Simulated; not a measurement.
# ZrSiH3+ (quintet): relaxing a cheap start

Aim: relax a generated start of ZrSiH3+ (quintet) and see which bonds hold.

Computed with an electronic-structure code, Gaussian basis. Level: UKS PBE0/def2-TZVP.

## Step 1: Where the work starts

5 atoms, charge 1, spin multiplicity 5.

Atoms are counted from 1 here; the program's logs count them from 0.

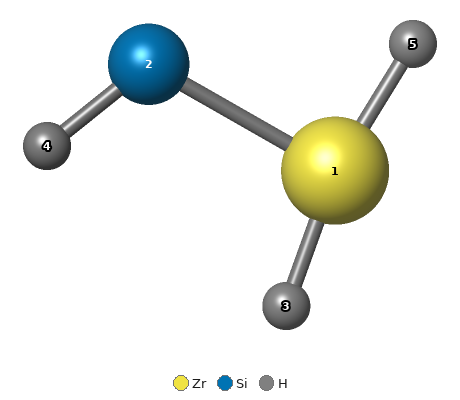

Start geometry, drawn with zirconium yellow, silicon blue, hydrogen grey; atoms are numbered from 1 in the order of the file.

The start was built by rule and, where that kept it together, relaxed with GFN2-xTB. Sticks and bond lists go by distance. No spin-orbit coupling is included. Elements past krypton take def2 core potentials. 

## Step 2: Relaxation

Input file in.yaml:

```yaml
crystal:
  periodic: [false, false, false]
  atoms:
    - {symbol: Zr, position_ang: [-0.322042, -0.473815, -0.292589]}
    - {symbol: Si, position_ang: [1.020338, 1.540949, 0.894203]}
    - {symbol: H, position_ang: [-0.198168, -1.719687, 0.999325]}
    - {symbol: H, position_ang: [1.557563, 1.121376, 2.381520]}
    - {symbol: H, position_ang: [-0.643851, 0.543691, -1.816243]}
basis:
  gaussian: {orbitals: def2-TZVP}
total_charge: 1
magnetization: {spin_polarized: true, initial_magnetization: 4}
hamiltonian: {xc: pbe0}
relax: {f_tol: 0.004, max_steps: 80}
```

Started as:

```
> dft run in.yaml --threads 1 --pin off --events-out ev --progress --plain --max-ram 2176MiB
```

The log of the run:

```text
Functional definition: PBE0
  name "PBE0"
  cite "Adamo & Barone, J. Chem. Phys. 110, 6158 (1999) doi:10.1063/1.478522"
  cite "Perdew, Burke & Ernzerhof, Phys. Rev. Lett. 77, 3865 (1996) doi:10.1103/PhysRevLett.77.3865"
  parent pbe
  parameter a = 0.25
  parameter kappa = 0.804
  parameter beta = 0.06672455060314922
  exchange = (1 - a)*pbe_x(kappa = kappa, mu = beta*pi^2/3) + a*exact_x
  correlation = pbe_c(beta = beta)
799 factors; their error is unknown
mean field evaluation 1: about -9186.9932 eV, gradient 1.6e1 eV
mean field evaluation 2: about -9185.3361 eV, gradient 2.1e1 eV
mean field evaluation 4: about -9188.7436 eV, gradient 3.3e0 eV
mean field evaluation 8: about -9188.8455 eV, gradient 1.5e-1 eV
mean field evaluation 16: about -9188.8960 eV, gradient 8.8e-2 eV
mean field evaluation 32: about -9189.2181 eV, gradient 5.6e-2 eV
mean field evaluation 64: about -9189.1521 eV, gradient 3.1e-3 eV
mean field -9189.21812691 eV, -337.6975374880 hartree, gradient 1.8e-8 eV, S^2 6.019633; 6 other end points of the search recorded, 0 dependent functions left out
the calculation of the forces begins
reference -9189.21816287 eV, -337.6975388097 hartree; 16, 12 occupied and 79, 83 virtual orbitals, 799 factors
relax step   1: F+E_penalty+E_count = -9189.21812691 eV  Δ(F+E_penalty+E_count) = +0.000e0 eV  max|allowed force component| = 1.457e0 eV/Å  Δτ_max = 0.0000 Å  (380 SCF iters, accepted)
these checks for a lower state are left out or cut short: starts, cluster_reference, orbital_swaps, neighbouring_geometries, increment
799 factors; their error is unknown
mean field evaluation 96: about -9189.3554 eV, gradient 1.2e-5 eV
mean field -9189.42835039 eV, -337.7052630587 hartree, gradient 1.7e-8 eV, S^2 6.025688; 1 other end points of the search recorded, 0 dependent functions left out
the calculation of the forces begins
reference -9189.42838646 eV, -337.7052643842 hartree; 16, 12 occupied and 79, 83 virtual orbitals, 799 factors
relax step   2: F+E_penalty+E_count = -9189.42835039 eV  Δ(F+E_penalty+E_count) = -2.102e-1 eV  max|allowed force component| = 1.240e0 eV/Å  Δτ_max = 0.1915 Å  (205 SCF iters, accepted)
these checks for a lower state are left out or cut short: starts, cluster_reference, orbital_swaps, neighbouring_geometries, increment
799 factors; their error is unknown
mean field evaluation 128: about -9189.5660 eV, gradient 1.3e-5 eV
mean field -9189.56677939 eV, -337.7103502306 hartree, gradient 7.3e-8 eV, S^2 6.024977; 2 other end points of the search recorded, 0 dependent functions left out
the calculation of the forces begins
reference -9189.56681583 eV, -337.7103515695 hartree; 16, 12 occupied and 79, 83 virtual orbitals, 799 factors
WARN: the results are in doubt because the forces break the atoms' symmetry
relax step   3: F+E_penalty+E_count = -9189.56677939 eV  Δ(F+E_penalty+E_count) = -1.384e-1 eV  max|allowed force component| = 2.622e-1 eV/Å  Δτ_max = 0.0973 Å  (249 SCF iters, accepted)
these checks for a lower state are left out or cut short: starts, cluster_reference, orbital_swaps, neighbouring_geometries, increment
799 factors; their error is unknown
mean field evaluation 160: about -9189.5289 eV, gradient 1.3e0 eV
mean field -9189.59719137 eV, -337.7114678503 hartree, gradient 4.3e-8 eV, S^2 6.023728; 0 other end points of the search recorded, 0 dependent functions left out
the calculation of the forces begins
reference -9189.59722796 eV, -337.7114691947 hartree; 16, 12 occupied and 79, 83 virtual orbitals, 799 factors
relax step   4: F+E_penalty+E_count = -9189.59719137 eV  Δ(F+E_penalty+E_count) = -3.041e-2 eV  max|allowed force component| = 3.041e-1 eV/Å  Δτ_max = 0.0487 Å  (131 SCF iters, accepted)
these checks for a lower state are left out or cut short: starts, cluster_reference, orbital_swaps, neighbouring_geometries, increment
799 factors; their error is unknown
mean field evaluation 192: about -9189.6377 eV, gradient 1.4e-5 eV
mean field -9189.63774831 eV, -337.7129582901 hartree, gradient 5.0e-6 eV, S^2 6.022282; 0 other end points of the search recorded, 0 dependent functions left out
the calculation of the forces begins
reference -9189.63778511 eV, -337.7129596427 hartree; 16, 12 occupied and 79, 83 virtual orbitals, 799 factors
relax step   5: F+E_penalty+E_count = -9189.63774831 eV  Δ(F+E_penalty+E_count) = -4.056e-2 eV  max|allowed force component| = 2.787e-1 eV/Å  Δτ_max = 0.0738 Å  (81 SCF iters, accepted)
these checks for a lower state are left out or cut short: starts, cluster_reference, orbital_swaps, neighbouring_geometries, increment
799 factors; their error is unknown
mean field -9189.69089137 eV, -337.7149112615 hartree, gradient 5.2e-8 eV, S^2 6.020747; 0 other end points of the search recorded, 0 dependent functions left out
the calculation of the forces begins
reference -9189.69092841 eV, -337.7149126230 hartree; 16, 12 occupied and 79, 83 virtual orbitals, 799 factors
relax step   6: F+E_penalty+E_count = -9189.69089137 eV  Δ(F+E_penalty+E_count) = -5.314e-2 eV  max|allowed force component| = 3.791e-1 eV/Å  Δτ_max = 0.1095 Å  (133 SCF iters, accepted)
these checks for a lower state are left out or cut short: starts, cluster_reference, orbital_swaps, neighbouring_geometries, increment
799 factors; their error is unknown
mean field evaluation 224: about -9189.7343 eV, gradient 1.2e-3 eV
mean field -9189.73433212 eV, -337.7165076796 hartree, gradient 7.1e-8 eV, S^2 6.019310; 0 other end points of the search recorded, 0 dependent functions left out
the calculation of the forces begins
reference -9189.73436937 eV, -337.7165090486 hartree; 16, 12 occupied and 79, 83 virtual orbitals, 799 factors
relax step   7: F+E_penalty+E_count = -9189.73433212 eV  Δ(F+E_penalty+E_count) = -4.344e-2 eV  max|allowed force component| = 6.894e-1 eV/Å  Δτ_max = 0.1645 Å  (126 SCF iters, accepted)
these checks for a lower state are left out or cut short: starts, cluster_reference, orbital_swaps, neighbouring_geometries, increment
799 factors; their error is unknown
mean field -9189.78165477 eV, -337.7182467549 hartree, gradient 1.2e-7 eV, S^2 6.019412; 0 other end points of the search recorded, 0 dependent functions left out
the calculation of the forces begins
reference -9189.78169202 eV, -337.7182481240 hartree; 16, 12 occupied and 79, 83 virtual orbitals, 799 factors
relax step   8: F+E_penalty+E_count = -9189.78165477 eV  Δ(F+E_penalty+E_count) = -4.732e-2 eV  max|allowed force component| = 7.224e-2 eV/Å  Δτ_max = 0.2000 Å  (114 SCF iters, accepted)
these checks for a lower state are left out or cut short: starts, cluster_reference, orbital_swaps, neighbouring_geometries, increment
799 factors; their error is unknown
mean field evaluation 256: about -9189.7402 eV, gradient 9.4e-2 eV
mean field -9189.79154400 eV, -337.7186101775 hartree, gradient 7.1e-8 eV, S^2 6.019639; 0 other end points of the search recorded, 0 dependent functions left out
the calculation of the forces begins
reference -9189.79158127 eV, -337.7186115474 hartree; 16, 12 occupied and 79, 83 virtual orbitals, 799 factors
relax step   9: F+E_penalty+E_count = -9189.79154400 eV  Δ(F+E_penalty+E_count) = -9.889e-3 eV  max|allowed force component| = 1.552e-2 eV/Å  Δτ_max = 0.1441 Å  (121 SCF iters, accepted)
these checks for a lower state are left out or cut short: starts, cluster_reference, orbital_swaps, neighbouring_geometries, increment
799 factors; their error is unknown
mean field evaluation 288: about -9189.7904 eV, gradient 3.4e-6 eV
mean field -9189.79042331 eV, -337.7185689931 hartree, gradient 1.5e-7 eV, S^2 6.019906; 0 other end points of the search recorded, 0 dependent functions left out
the calculation of the forces begins
reference -9189.79046055 eV, -337.7185703615 hartree; 16, 12 occupied and 79, 83 virtual orbitals, 799 factors
relax step  10: F+E_penalty+E_count = -9189.79042331 eV  Δ(F+E_penalty+E_count) = +1.121e-3 eV  max|allowed force component| = 1.381e-1 eV/Å  Δτ_max = 0.1728 Å  (100 SCF iters, rejected (line search))
these checks for a lower state are left out or cut short: starts, cluster_reference, orbital_swaps, neighbouring_geometries, increment
799 factors; their error is unknown
mean field -9189.79257454 eV, -337.7186480493 hartree, gradient 2.1e-7 eV, S^2 6.019575; 0 other end points of the search recorded, 0 dependent functions left out
the calculation of the forces begins
reference -9189.79261184 eV, -337.7186494200 hartree; 16, 12 occupied and 79, 83 virtual orbitals, 799 factors
relax step  11: F+E_penalty+E_count = -9189.79257454 eV  Δ(F+E_penalty+E_count) = -1.031e-3 eV  max|allowed force component| = 5.734e-2 eV/Å  Δτ_max = 0.0851 Å  (103 SCF iters, accepted)
these checks for a lower state are left out or cut short: starts, cluster_reference, orbital_swaps, neighbouring_geometries, increment
799 factors; their error is unknown
mean field evaluation 320: about -9189.7935 eV, gradient 3.1e-5 eV
mean field -9189.79345881 eV, -337.7186805457 hartree, gradient 1.7e-7 eV, S^2 6.019634; 0 other end points of the search recorded, 0 dependent functions left out
the calculation of the forces begins
reference -9189.79349611 eV, -337.7186819162 hartree; 16, 12 occupied and 79, 83 virtual orbitals, 799 factors
relax step  12: F+E_penalty+E_count = -9189.79345881 eV  Δ(F+E_penalty+E_count) = -8.843e-4 eV  max|allowed force component| = 2.301e-2 eV/Å  Δτ_max = 0.0624 Å  (106 SCF iters, accepted)
these checks for a lower state are left out or cut short: starts, cluster_reference, orbital_swaps, neighbouring_geometries, increment
799 factors; their error is unknown
mean field -9189.79364817 eV, -337.7186875042 hartree, gradient 1.9e-7 eV, S^2 6.019657; 0 other end points of the search recorded, 0 dependent functions left out
the calculation of the forces begins
reference -9189.79368545 eV, -337.7186888744 hartree; 16, 12 occupied and 79, 83 virtual orbitals, 799 factors
relax step  13: F+E_penalty+E_count = -9189.79364817 eV  Δ(F+E_penalty+E_count) = -1.894e-4 eV  max|allowed force component| = 1.966e-3 eV/Å  Δτ_max = 0.0126 Å  (93 SCF iters, accepted)
these checks for a lower state are left out or cut short: starts, cluster_reference, orbital_swaps, neighbouring_geometries, increment
799 factors; their error is unknown
mean field -9189.79365348 eV, -337.7186876994 hartree, gradient 1.4e-7 eV, S^2 6.019654; 0 other end points of the search recorded, 0 dependent functions left out
the calculation of the forces begins
reference -9189.79369076 eV, -337.7186890696 hartree; 16, 12 occupied and 79, 83 virtual orbitals, 799 factors
relax step  14: F+E_penalty+E_count = -9189.79365348 eV  Δ(F+E_penalty+E_count) = -5.311e-6 eV  max|allowed force component| = 1.659e-3 eV/Å  Δτ_max = 0.0050 Å  (90 SCF iters, accepted)
799 factors; their error is unknown
mean field evaluation 352: about -9189.7426 eV, gradient 7.8e-2 eV
mean field evaluation 384: about -9189.7918 eV, gradient 3.0e-1 eV
mean field -9189.79365348 eV, -337.7186876994 hartree, gradient 1.4e-7 eV, S^2 6.019654; 8 other end points of the search recorded, 0 dependent functions left out
the calculation of the forces begins
reference -9189.79369076 eV, -337.7186890696 hartree; 16, 12 occupied and 79, 83 virtual orbitals, 799 factors
Total energy: -9189.79369076 eV, -337.7186890696 hartree
Atom 0 at    -0.339648    -0.504026    -0.302949 Å, force     0.000053     0.000503    -0.000287 eV/Å
Atom 1 at     0.958595     0.968748     1.231614 Å, force    -0.001240    -0.001659    -0.001283 eV/Å
Atom 2 at    -0.410389    -2.076251     0.861229 Å, force     0.000044    -0.000895     0.000837 eV/Å
Atom 3 at     1.734485     1.848793     2.148959 Å, force     0.001245     0.001494     0.001421 eV/Å
Atom 4 at    -0.529203     0.775250    -1.772638 Å, force    -0.000102     0.000557    -0.000688 eV/Å
Dipole moment:    -0.066089    -0.075159    -0.078562 e Å
```

It took 4.9 min on 1 thread of AMD EPYC 7R43, shared host; peak memory 0.29 GiB.

The steps of the relaxation: (the energy doesn't fall at every step)

| step | energy from step 1 (eV) | largest force component (eV/Å) |
| --- | --- | --- |
| 1 | 0.0000 | 1.4573 |
| 2 | -0.2102 | 1.2395 |
| 3 | -0.3487 | 0.2622 |
| 4 | -0.3791 | 0.3041 |
| 5 | -0.4196 | 0.2787 |
| 6 | -0.4728 | 0.3791 |
| 7 | -0.5162 | 0.6894 |
| 8 | -0.5635 | 0.0722 |
| 9 | -0.5734 | 0.0155 |
| 10 | -0.5723 | 0.1381 |
| 11 | -0.5744 | 0.0573 |
| 12 | -0.5753 | 0.0230 |
| 13 | -0.5755 | 0.0020 |
| 14 | -0.5755 | 0.0017 |

The force was under the threshold of 0.004 eV/Å already at step 13, but the program went on to step 14.

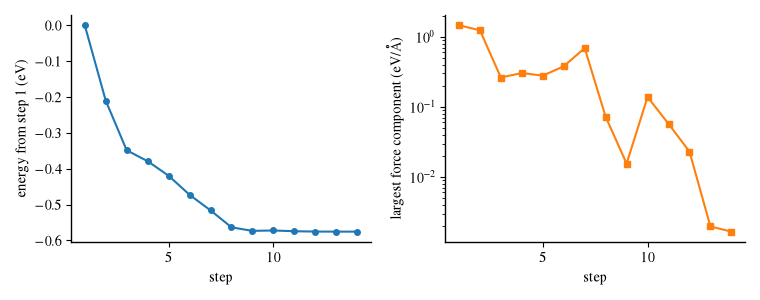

Energy and largest force along the relaxation.

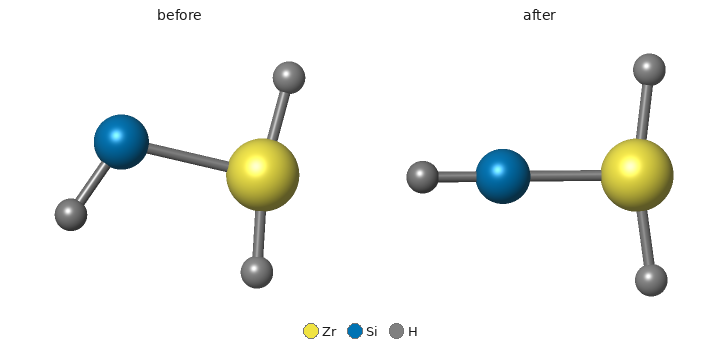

Before and after, at one scale.

Bond lengths before and after, largest changes first:

| bond | before (Å) | after (Å) | change (Å) |
| --- | --- | --- | --- |
| Zr1–Si2 | 2.696 | 2.492 | -0.204 |
| Zr1–H3 | 1.799 | 1.958 | +0.159 |
| Si2–H4 | 1.636 | 1.489 | -0.147 |
| Zr1–H5 | 1.860 | 1.958 | +0.097 |

Mulliken charges at the end point, from the report:

| atom | value (e) |
| --- | --- |
| Zr1 | 0.59 |
| Si2 | 0.15 |
| H3 | 0.08 |
| H4 | 0.12 |
| H5 | 0.08 |

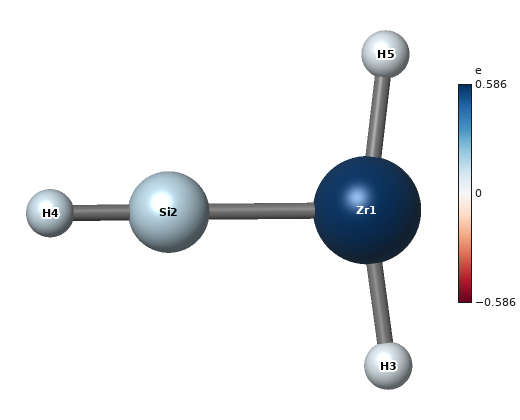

Mulliken charges at the end point, from the report, as colours on the atoms.

At the end: Bond lengths: Zr1–Si2 2.492 Å, Zr1–H3 1.958 Å, Zr1–H5 1.958 Å, Si2–H4 1.489 Å. Angles: Si2–Zr1–H3 97.3°, Si2–Zr1–H5 97.3°, H3–Zr1–H5 165.4°, Zr1–Si2–H4 180.0°.

## Step 3: Results

| quantity | value |
| --- | --- |
| steps | 14 |
| energy gained | 0.576 eV |
| shift from the start (rms) | 0.514 Å |
| total energy | -9189.7937 eV |
| ⟨S²⟩ | 6.020 |

In words: The bonds of the start are those of the end. Zr1–Si2 went from 2.696 to 2.492 Å. No vibrations were run, so this is a stationary point, not a proven minimum, and this spin need not be the ground state's.
